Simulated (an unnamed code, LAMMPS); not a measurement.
**Which site? a vacancy of B in glassy 62SiO2-21B2O3-8Na2O-8MgO (mol %) (80 atoms)**

Aim: make a vacancy of B at several sites of glassy 62SiO2-21B2O3-8Na2O-8MgO (mol %) (80 atoms), relax each, and compare their energies.

Program: the unnamed code. Level of theory: Kohn-Sham DFT, PBEsol, PAW (set soft_2), plane waves. Results are calculated unless marked as measured.

**1. The starting structure**

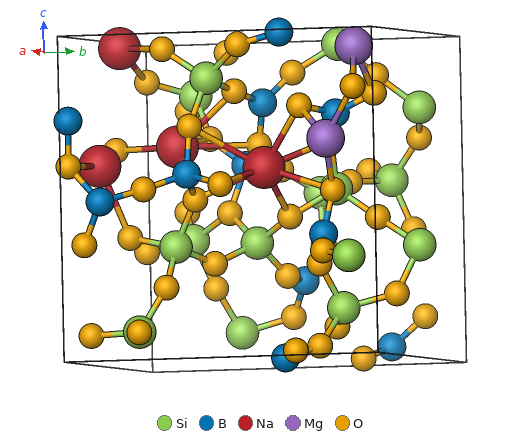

The cell as given, slightly off an axis (silicon green, boron blue, sodium red, magnesium purple, oxygen orange). Some periodic images of atoms are drawn too.

The cell holds 80 atoms: 15 Si, 10 B, 4 Na, 2 Mg and 49 O. Its edges and angles: a = 9.886 Å, b = 9.886 Å, c = 9.886 Å, α = 90.0°, β = 90.0°, γ = 90.0°. 80 atoms (15 Si, 10 B, 4 Na, 2 Mg, 49 O) placed at random at 2.23 g/cm³, melted at 3000 K for 20 ps at fixed volume with the Buckingham and Coulomb pair potential of Guillot and Sator (Geochim. Cosmochim. Acta 71, 1249 (2007)) with the boron terms of Wang et al. (J. Non-Cryst. Solids 498, 294 (2018)). Quenched from 3000 K to 300 K at 50 K/ps and fixed volume, held 10 ps at zero pressure, then minimised at fixed cell.

Limits known from the start: The quench rate of 50 K/ps is many orders above laboratory rates, so the cell is likely richer in defects and strain than a real sample. The network of bonds at the start is that of the classical potential that made the cell, and needn't be the one that DFT or experiment would give. Sampling is at Γ alone, for a cell whose shortest periodic width is 10 Å.

**2. Single point at the start**

The forces at the start show how far the geometry lies from a minimum of this functional.

input.yaml reads:

```yaml
crystal:
  lattice:
    - [9.88574, 0.0, 0.0]
    - [0.0, 9.88574, 0.0]
    - [0.0, 0.0, 9.88574]
  atoms:
    - { symbol: Si, position: [0.98416, 0.90875, 0.30052] }
    - { symbol: Si, position: [0.43066, 0.71855, 0.52849] }
    - { symbol: Si, position: [0.46918, 0.99091, 0.34682] }
    - { symbol: Si, position: [0.62842, 0.25961, 0.35708] }
    - { symbol: Si, position: [0.30884, 0.95336, 0.77471] }
    - { symbol: Si, position: [0.79106, 0.1841, 0.09315] }
    - { symbol: Si, position: [0.0865, 0.31308, 0.10906] }
    - { symbol: Si, position: [0.31208, 0.69926, 0.97593] }
    - { symbol: Si, position: [0.17013, 0.2032, 0.83595] }
    - { symbol: Si, position: [0.55879, 0.76992, 0.15721] }
    - { symbol: Si, position: [0.13447, 0.81218, 0.56058] }
    - { symbol: Si, position: [0.38457, 0.45, 0.37108] }
    - { symbol: Si, position: [0.22315, 0.20113, 0.39066] }
    - { symbol: Si, position: [0.70906, 0.38904, 0.8685] }
    - { symbol: Si, position: [0.01351, 0.54976, 0.53373] }
    - { symbol: B, position: [0.1295, 0.52819, 0.26115] }
    - { symbol: B, position: [0.42531, 0.48762, 0.79907] }
    - { symbol: B, position: [0.95721, 0.11274, 0.48967] }
    - { symbol: B, position: [0.79962, 0.34623, 0.57248] }
    - { symbol: B, position: [0.61676, 0.77231, 0.75365] }
    - { symbol: B, position: [0.25437, 0.38192, 0.61494] }
    - { symbol: B, position: [0.02961, 0.77181, 0.05359] }
    - { symbol: B, position: [0.78177, 0.6441, 0.00024] }
    - { symbol: B, position: [0.74248, 0.76234, 0.37856] }
    - { symbol: B, position: [0.96998, 0.01962, 0.73992] }
    - { symbol: Na, position: [0.65337, 0.5522, 0.59172] }
    - { symbol: Na, position: [0.50471, 0.23596, 0.6686] }
    - { symbol: Na, position: [0.51952, 0.06237, 0.97529] }
    - { symbol: Na, position: [0.67318, 0.03478, 0.61009] }
    - { symbol: Mg, position: [0.85251, 0.80583, 0.66746] }
    - { symbol: Mg, position: [0.77873, 0.88103, 0.95103] }
    - { symbol: O, position: [0.29362, 0.33901, 0.46894] }
    - { symbol: O, position: [0.7659, 0.02289, 0.08698] }
    - { symbol: O, position: [0.45718, 0.57657, 0.44598] }
    - { symbol: O, position: [0.66805, 0.33519, 0.4985] }
    - { symbol: O, position: [0.77274, 0.35016, 0.71956] }
    - { symbol: O, position: [0.4514, 0.85425, 0.43671] }
    - { symbol: O, position: [0.17226, 0.91221, 0.68705] }
    - { symbol: O, position: [0.16716, 0.30357, 0.96586] }
    - { symbol: O, position: [0.72276, 0.78882, 0.51455] }
    - { symbol: O, position: [0.2691, 0.07678, 0.87829] }
    - { symbol: O, position: [0.64057, 0.7185, 0.29195] }
    - { symbol: O, position: [0.41506, 0.70795, 0.1057] }
    - { symbol: O, position: [0.0998, 0.14931, 0.48224] }
    - { symbol: O, position: [0.86976, 0.47213, 0.53611] }
    - { symbol: O, position: [0.1054, 0.87028, 0.4092] }
    - { symbol: O, position: [0.36902, 0.45767, 0.67267] }
    - { symbol: O, position: [0.86726, 0.79395, 0.32288] }
    - { symbol: O, position: [0.62854, 0.89999, 0.81093] }
    - { symbol: O, position: [0.6687, 0.7233, 0.03876] }
    - { symbol: O, position: [0.92167, 0.05012, 0.35966] }
    - { symbol: O, position: [0.90585, 0.71228, 0.01721] }
    - { symbol: O, position: [0.16615, 0.25461, 0.24404] }
    - { symbol: O, position: [0.50936, 0.7261, 0.67445] }
    - { symbol: O, position: [0.06089, 0.47031, 0.1532] }
    - { symbol: O, position: [0.9247, 0.91542, 0.82209] }
    - { symbol: O, position: [0.72919, 0.25475, 0.22916] }
    - { symbol: O, position: [0.71104, 0.25114, 0.96173] }
    - { symbol: O, position: [0.93631, 0.00868, 0.60186] }
    - { symbol: O, position: [0.26944, 0.51283, 0.27179] }
    - { symbol: O, position: [0.0316, 0.88077, 0.1444] }
    - { symbol: O, position: [0.1532, 0.7158, 0.01567] }
    - { symbol: O, position: [0.41366, 0.01449, 0.66655] }
    - { symbol: O, position: [0.77179, 0.50766, 0.96692] }
    - { symbol: O, position: [0.01052, 0.70522, 0.59621] }
    - { symbol: O, position: [0.06063, 0.57011, 0.37597] }
    - { symbol: O, position: [0.87632, 0.22898, 0.52706] }
    - { symbol: O, position: [0.94921, 0.22704, 0.0861] }
    - { symbol: O, position: [0.58498, 0.10208, 0.39083] }
    - { symbol: O, position: [0.72843, 0.68867, 0.77574] }
    - { symbol: O, position: [0.0257, 0.1359, 0.79544] }
    - { symbol: O, position: [0.34525, 0.82832, 0.876] }
    - { symbol: O, position: [0.268, 0.7165, 0.55431] }
    - { symbol: O, position: [0.33267, 0.08379, 0.35553] }
    - { symbol: O, position: [0.13234, 0.46041, 0.60386] }
    - { symbol: O, position: [0.55121, 0.43311, 0.83246] }
    - { symbol: O, position: [0.51449, 0.92748, 0.19797] }
    - { symbol: O, position: [0.35296, 0.56425, 0.8915] }
    - { symbol: O, position: [0.49259, 0.34417, 0.30717] }
    - { symbol: O, position: [0.23781, 0.26536, 0.7004] }
kpoints:
  mp_grid: { grid: [1, 1, 1] }
hamiltonian:
  xc: pbesol
scf:
  occupations: { method: fixed }
output:
  forces: true
```

Started as:

```bash
$ dft run input.yaml --threads 4 --pin off --max-ram 8192MiB --backend cpu --events-out ev --progress --plain --runs-dir out
```

Numbers of over 12 decimals in the logs are rounded to 6 here.

The program printed:

```text
[...]
Pseudopotentials: kind: paw
Pseudopotential: Si, paw, valence charge 4, recommended cutoff 420 eV (normal), Si.paw
Pseudopotential: B, paw, valence charge 3, recommended cutoff 420 eV (normal), B.paw
Pseudopotential: Na, paw, valence charge 9, recommended cutoff 420 eV (normal), Na.paw
Pseudopotential: Mg, paw, valence charge 10, recommended cutoff 420 eV (normal), Mg.paw
Pseudopotential: O, paw, valence charge 6, recommended cutoff 420 eV (normal), O.paw
[... 3 lines on functional and potentials left out ...]
Crystal: 80 atoms, lattice volume = 966.112 Å³
Basis set: ecut = 420 eV, 18853 PW (Γ), exchange–correlation on 144×144×144 points (8 copies of the dense FFT grid, shifted against one another)
Bands: 300, of which v1, the nominal top of the filled ones, is band 220 counted from 1 (219 counted from 0)
Symmetry: 1 space group operations
Space group: P1 (ITA 1), of the structure as read, at distance tolerance 9.9e-5 Å
k-points: 1
[... 16 lines on functional and potentials left out ...]
Initial density: superposition of atomic densities (neutral atoms: chi_scale 0, normalization atom), corrected by the library's trained network
Initial wavefunctions: pseudopotential atomic-orbital guess
[...]
SCF iter   1: F=—  HF=-48132.917849 eV  |F-HF|=—  |Δ(HF+E_count)|=         —  Δρ=1.18e-2  dr2=1.07e0  ethr=1.77e-3  ⟨swp⟩=5.0  Hψ=1058  notcnv=0  defer=78
preconditioner: auto → Resta (q_TF=auto, 2.393 Å⁻¹)  ε∞=3.0  [insulator: Δε(μ)=3.212 eV  Ē_g=17.026 eV  n_scr=250 (ndim 8)  ℏωp=24.4 eV  f_vac=0.154  ε∞_Penn≈3.0]
SCF iter   2: F=—  HF=-48132.613688 eV  |F-HF|=—  |Δ(HF+E_count)|=   3.04e-1  Δρ=2.08e-3  dr2=3.78e-2  ethr=2.43e-4  ⟨swp⟩=2.0  Hψ=457  notcnv=0  defer=78
SCF iter   3: F=—  HF=-48132.609828 eV  |F-HF|=—  |Δ(HF+E_count)|=   3.86e-3  Δρ=1.00e-3  dr2=1.20e-2  ethr=8.58e-6  ⟨swp⟩=3.0  Hψ=423  notcnv=0  defer=64
automatic band count: iteration 3 solves 286 bands in place of 300: the levels show a gap, and the empty bands left out lie too high to hold charge; the band table lists the bands solved (type scf.n_extra_bands for more)
SCF iter   4: F=—  HF=-48132.609214 eV  |F-HF|=—  |Δ(HF+E_count)|=   6.14e-4  Δρ=4.91e-4  dr2=2.23e-3  ethr=2.73e-6  ⟨swp⟩=2.0  Hψ=378  notcnv=0  defer=64
SCF iter   5: F=—  HF=-48132.608913 eV  |F-HF|=—  |Δ(HF+E_count)|=   3.01e-4  Δρ=1.53e-4  dr2=2.50e-4  ethr=5.07e-7  ⟨swp⟩=2.0  Hψ=424  notcnv=0  defer=64
[...]
SCF iter   9: F=—  HF=-48132.610320 eV  |F-HF|=—  |Δ(HF+E_count)|=   8.13e-7  Δρ=4.86e-6  dr2=2.19e-7  ethr=2.27e-11  ⟨swp⟩=5.0  Hψ=959  notcnv=0
SCF iter  10: F=-48132.610320 eV  HF=-48132.610320 eV  |F-HF|=2.46e-8  |Δ(HF+E_count)|=   1.13e-7  Δρ=1.37e-6  dr2=2.20e-8  ethr=2.27e-11  ⟨swp⟩=4.0  Hψ=870  notcnv=0
SCF 1 converged in 10 iterations: F = -48132.610320 eV  dr2 = 2.20e-8
[...]
SCF converged after 10 iterations
Free energy (F): -48132.610320 eV
Harris-Foulkes:  -48132.610320 eV  (|F-HF|=2.46e-8)
Internal energy: -48132.610320 eV  (E = F + TS)
E sigma→0 (E₀):  -48132.610320 eV
Fermi energy:    4.173591 eV
--- Per-component energies (eV) ---
[...]
Σ components = -48132.610320   (vs F -48132.610320, Δ=0.00e0)
--- Forces (eV/Å), atoms counted from 1 ---
  atom   1  Si    -1.47187606    -0.27329954     1.86828856
  atom   2  Si    -1.27754954     1.83697318     0.63505162
  atom   3  Si    -0.53569468    -0.53407199     0.66418898
  atom   4  Si     0.59986418    -0.03316414    -0.49433178
[...]
atom  80  O      0.43377420     0.32243687    -0.08560310
  max |Σ_I F_I| component: 6.23e-5 eV/Å
```

Wall time 8.1 s (4 threads of Arm Neoverse V1, shared host); peak memory 1.1 GiB.

The r.m.s. force at the start is 0.78 eV/Å.

**3. Relaxation**

The atoms are relaxed in the fixed cell, aiming at the force tolerance of the input.

input.yaml reads:

```yaml
crystal:
  lattice:
    - [9.88574, 0.0, 0.0]
    - [0.0, 9.88574, 0.0]
    - [0.0, 0.0, 9.88574]
  atoms:
    [... the 80 atom lines of step 2 ...]
kpoints:
  mp_grid: { grid: [1, 1, 1] }
hamiltonian:
  xc: pbesol
scf:
  occupations: { method: fixed }
output:
  forces: true
relax:
  f_tol: 0.05
  max_steps: 120
```

The program printed:

```text
[...]
Crystal: 80 atoms, lattice volume = 966.112 Å³
Basis set: ecut = 420 eV, 18853 PW (Γ), exchange–correlation on 144×144×144 points (8 copies of the dense FFT grid, shifted against one another)
Bands: 300, of which v1, the nominal top of the filled ones, is band 220 counted from 1 (219 counted from 0)
Symmetry: 1 space group operations
[...]
k-points: 1
[...]
SCF iter   1: F=—  HF=-48132.917849 eV  |F-HF|=—  |Δ(HF+E_count)|=         —  Δρ=1.18e-2  dr2=1.07e0  ethr=1.77e-3  ⟨swp⟩=5.0  Hψ=1058  notcnv=0  defer=78
[...]
SCF iter   6: F=-48132.610306 eV  HF=-48132.610303 eV  |F-HF|=3.50e-6  |Δ(HF+E_count)|=   5.68e-5  Δρ=5.96e-5  dr2=3.39e-5  ethr=1.42e-8  ⟨swp⟩=3.0  Hψ=1150  notcnv=0
SCF 1 converged in 6 iterations: F = -48132.610306 eV  dr2 = 3.39e-5
[...]
relax step   1: F+E_penalty+E_count = -48132.61030625 eV  Δ(F+E_penalty+E_count) = +0.000e0 eV  max|allowed force component| = 2.781e0 eV/Å  Δτ_max = 0.0000 Å  (6 SCF iters, dr2 threshold 6.25e-5 eV, accepted)
[... from here on, the SCF cycles and remarks between the steps are left out ...]
relax step   2: F+E_penalty+E_count = -48134.37176770 eV  Δ(F+E_penalty+E_count) = -1.761e0 eV  max|allowed force component| = 1.768e0 eV/Å  Δτ_max = 0.1477 Å  (6 SCF iters, dr2 threshold 1.00e-4 eV, accepted)
relax step   3: F+E_penalty+E_count = -48135.29421877 eV  Δ(F+E_penalty+E_count) = -9.225e-1 eV  max|allowed force component| = 8.356e-1 eV/Å  Δτ_max = 0.1900 Å  (7 SCF iters, dr2 threshold 1.00e-4 eV, accepted)
relax step   4: F+E_penalty+E_count = -48135.48319451 eV  Δ(F+E_penalty+E_count) = -1.890e-1 eV  max|allowed force component| = 5.994e-1 eV/Å  Δτ_max = 0.1231 Å  (6 SCF iters, dr2 threshold 1.00e-4 eV, accepted)
relax step   5: F+E_penalty+E_count = -48135.72850907 eV  Δ(F+E_penalty+E_count) = -2.453e-1 eV  max|allowed force component| = 4.630e-1 eV/Å  Δτ_max = 0.2000 Å  (6 SCF iters, dr2 threshold 8.02e-5 eV, accepted)
relax step   6: F+E_penalty+E_count = -48135.85605869 eV  Δ(F+E_penalty+E_count) = -1.275e-1 eV  max|allowed force component| = 4.841e-1 eV/Å  Δτ_max = 0.1734 Å  (6 SCF iters, dr2 threshold 1.00e-4 eV, accepted)
relax step   7: F+E_penalty+E_count = -48136.04870281 eV  Δ(F+E_penalty+E_count) = -1.926e-1 eV  max|allowed force component| = 3.058e-1 eV/Å  Δτ_max = 0.2000 Å  (6 SCF iters, dr2 threshold 1.00e-4 eV, accepted)
relax step   8: F+E_penalty+E_count = -48136.12058730 eV  Δ(F+E_penalty+E_count) = -7.188e-2 eV  max|allowed force component| = 2.704e-1 eV/Å  Δτ_max = 0.1109 Å  (6 SCF iters, dr2 threshold 3.73e-5 eV, accepted)
relax step   9: F+E_penalty+E_count = -48136.15374583 eV  Δ(F+E_penalty+E_count) = -3.316e-2 eV  max|allowed force component| = 6.000e-1 eV/Å  Δτ_max = 0.2000 Å  (7 SCF iters, dr2 threshold 2.92e-5 eV, accepted)
relax step  10: F+E_penalty+E_count = -48136.19644576 eV  Δ(F+E_penalty+E_count) = -4.270e-2 eV  max|allowed force component| = 2.562e-1 eV/Å  Δτ_max = 0.0756 Å  (5 SCF iters, dr2 threshold 1.00e-4 eV, accepted)
relax step  11: F+E_penalty+E_count = -48136.17085879 eV  Δ(F+E_penalty+E_count) = +2.559e-2 eV  max|allowed force component| = 3.022e-1 eV/Å  Δτ_max = 0.2000 Å  (7 SCF iters, dr2 threshold 1.20e-5 eV, rejected (line search))
relax step  12: F+E_penalty+E_count = -48136.21868339 eV  Δ(F+E_penalty+E_count) = -2.224e-2 eV  max|allowed force component| = 8.692e-2 eV/Å  Δτ_max = 0.0604 Å  (9 SCF iters, accepted)
relax step  13: F+E_penalty+E_count = -48136.22139307 eV  Δ(F+E_penalty+E_count) = -2.710e-3 eV  max|allowed force component| = 1.002e-1 eV/Å  Δτ_max = 0.0161 Å  (7 SCF iters, accepted)
relax step  14: F+E_penalty+E_count = -48136.22350900 eV  Δ(F+E_penalty+E_count) = -2.116e-3 eV  max|allowed force component| = 5.649e-2 eV/Å  Δτ_max = 0.0116 Å  (7 SCF iters, accepted)
relax step  15: F+E_penalty+E_count = -48136.22414399 eV  Δ(F+E_penalty+E_count) = -6.350e-4 eV  max|allowed force component| = 7.721e-2 eV/Å  Δτ_max = 0.0418 Å  (8 SCF iters, accepted)
relax step  16: F+E_penalty+E_count = -48136.22707475 eV  Δ(F+E_penalty+E_count) = -2.931e-3 eV  max|allowed force component| = 3.078e-2 eV/Å  Δτ_max = 0.0191 Å  (7 SCF iters, accepted)
SCF converged after 7 iterations
Free energy (F): -48136.227075 eV
[...]
Internal energy: -48136.227075 eV  (E = F + TS)
E sigma→0 (E₀):  -48136.227075 eV
Fermi energy:    3.585527 eV
[...]
--- Forces (eV/Å), atoms counted from 1 ---
  atom   1  Si    -0.00705137    -0.00182573    -0.01803262
  atom   2  Si     0.01436335     0.01698880    -0.00327875
  atom   3  Si     0.00159136    -0.01060411     0.00981923
  atom   4  Si    -0.00879231    -0.01656224     0.00463036
  atom   5  Si    -0.00752840    -0.01792556    -0.00454907
  atom   6  Si     0.00857381    -0.00675620     0.00514624
  atom   7  Si     0.00939071     0.00939442     0.00527131
  atom   8  Si     0.00835609    -0.00724938     0.01571702
  atom   9  Si    -0.00825643     0.01207933     0.00586104
  atom  10  Si     0.00048247     0.00378517     0.00544661
  atom  11  Si     0.00212187     0.00753803    -0.01081130
  atom  12  Si     0.00136350    -0.00454008    -0.00233883
  atom  13  Si    -0.00593231     0.01268579    -0.00475126
  atom  14  Si    -0.00397583    -0.01038753    -0.01493784
[...]
atom  79  O     -0.00269520     0.00030282     0.00430424
  atom  80  O     -0.00282394    -0.00425429    -0.00043390
  max |Σ_I F_I| component: 1.66e-4 eV/Å
--- Relaxed structure (16 steps of the walk, 15 accepted, 0 SCFs on fresh bases) ---
  F+E_penalty+E_count = -48136.22707475 eV   max|allowed force component| = 3.078e-2 eV/Å
  atoms:
    - { symbol: Si, position: [0.983156, 0.903605, 0.310065] }
    - { symbol: Si, position: [0.430331, 0.715255, 0.521458] }
    - { symbol: Si, position: [0.460032, 0.989617, 0.339449] }
    - { symbol: Si, position: [0.623975, 0.261232, 0.357444] }
[...]
- { symbol: O, position: [0.241908, 0.271294, 0.735439] }
```

Wall time 95 s (4 threads); peak memory 1.1 GiB.

The relaxation converged after 16 steps, 3.62 eV below its start, with a largest force component of 0.031 eV/Å.

**4. Single point at the relaxed geometry**

The electronic structure is read at the final geometry, in a run of its own.

input.yaml reads:

```yaml
crystal:
  lattice:
    - [9.88574, 0.0, 0.0]
    - [0.0, 9.88574, 0.0]
    - [0.0, 0.0, 9.88574]
  atoms:
    - { symbol: Si, position: [0.98316, 0.9036, 0.31007] }
    - { symbol: Si, position: [0.43033, 0.71525, 0.52146] }
    - { symbol: Si, position: [0.46003, 0.98962, 0.33945] }
    - { symbol: Si, position: [0.62398, 0.26123, 0.35744] }
    - { symbol: Si, position: [0.3115, 0.95761, 0.77918] }
    - { symbol: Si, position: [0.76965, 0.20112, 0.08379] }
    [... 68 atom lines left out ...]
    - { symbol: O, position: [0.12083, 0.45718, 0.6458] }
    - { symbol: O, position: [0.54927, 0.47081, 0.84105] }
    - { symbol: O, position: [0.52027, 0.93019, 0.19523] }
    - { symbol: O, position: [0.33659, 0.57317, 0.89937] }
    - { symbol: O, position: [0.50642, 0.3582, 0.28969] }
    - { symbol: O, position: [0.24191, 0.27129, 0.73544] }
kpoints:
  mp_grid: { grid: [1, 1, 1] }
hamiltonian:
  xc: pbesol
scf:
  occupations: { method: fixed }
output:
  forces: true
  stress: true
  populations: intrinsic
  dos:
    method: { smearing: { sigma: 0.15 } }
    de: 0.1
    projected: { site_lists: { B: [B], Mg: [Mg], Na: [Na], O: [O], Si: [Si] } }
  eigenvalues: true
  write_density: true
  write_potential: true
  volumetric_format: npy
```

The program printed:

```text
[...]
Crystal: 80 atoms, lattice volume = 966.112 Å³
Basis set: ecut = 420 eV, 18853 PW (Γ), exchange–correlation on 144×144×144 points (8 copies of the dense FFT grid, shifted against one another)
Bands: 300, of which v1, the nominal top of the filled ones, is band 220 counted from 1 (219 counted from 0)
Symmetry: 1 space group operations
[...]
k-points: 1
[...]
SCF iter   1: F=—  HF=-48136.509416 eV  |F-HF|=—  |Δ(HF+E_count)|=         —  Δρ=1.15e-2  dr2=9.93e-1  ethr=1.77e-3  ⟨swp⟩=5.0  Hψ=1146  notcnv=0  defer=78
[...]
SCF iter   9: F=-48136.227071 eV  HF=-48136.227071 eV  |F-HF|=2.99e-8  |Δ(HF+E_count)|=   4.93e-7  Δρ=3.01e-6  dr2=8.43e-8  ethr=2.27e-11  ⟨swp⟩=24.0  Hψ=2841  notcnv=0
SCF 1 converged in 9 iterations: F = -48136.227071 eV  dr2 = 8.43e-8
[...]
SCF converged after 9 iterations
Free energy (F): -48136.227071 eV
[...]
Internal energy: -48136.227071 eV  (E = F + TS)
E sigma→0 (E₀):  -48136.227071 eV
Fermi energy:    3.585562 eV
[...]
--- Forces (eV/Å), atoms counted from 1 ---
  atom   1  Si    -0.00893015     0.00038281    -0.01861602
  atom   2  Si     0.01460088     0.01998592    -0.00475274
  atom   3  Si     0.00366502    -0.01184607     0.00978452
  atom   4  Si    -0.01149418    -0.01500824     0.00604262
  atom   5  Si    -0.00568839    -0.01760357    -0.00281436
  atom   6  Si     0.00689802    -0.00591008     0.00557704
  atom   7  Si     0.00938426     0.01017171     0.00532318
  atom   8  Si     0.00711843    -0.00583927     0.01532747
  atom   9  Si    -0.00935873     0.01190175     0.00639910
  atom  10  Si     0.00168811     0.00365887     0.00553405
  atom  11  Si     0.00328184     0.00641926    -0.01076476
  atom  12  Si     0.00341186    -0.00641619    -0.00396992
  atom  13  Si    -0.00287465     0.01120343    -0.00543709
  atom  14  Si    -0.00217411    -0.01071188    -0.01620572
[...]
atom  79  O     -0.00329177     0.00042450     0.00522853
  atom  80  O     -0.00274261    -0.00216243    -0.00180312
  max |Σ_I F_I| component: 5.19e-5 eV/Å
--- Stress (GPa, compression-positive) ---
        0.399114      -1.498278      -1.441382
       -1.498279      -1.517178      -2.736012
       -1.441383      -2.736015      -1.502050
  P = ⅓ Tr σ = -0.8734 GPa (-8.734 kbar)
--- Band table (eV) ---
[...]
--- intrinsic populations: 80 sites ---
  site symbol       q [e]
     0     Si      2.2902
     1     Si      2.3042
     2     Si      2.2850
[...]
79      O      6.6770
  spilling = 0.000000 (of n_electrons = 440.000000)
```

Wall time 13 s (4 threads); peak memory 1.2 GiB.

Numbers from this run:

- free energy: -48136.2271 eV
- free energy per atom: -601.7028 eV/atom
- SCF cycles: 9
- pressure: -0.8734 GPa
- r.m.s. force component: 0.00928 eV/Å
- longest force: 0.04073 eV/Å
- Fermi energy: 3.586 eV
- gap (highest filled to lowest empty level): 4.035 eV

(Continued in part 2 of 3.)

[Logs are printed without paths, hosts, clocks, repeated set-up lines and the standing remarks that a program may print on its own settings, such as how far it seeks lower states.]

[Hosts, paths, dates, database ids (printed as entryN), source tags and the programs' standing remarks are cut or masked in the printed files.]
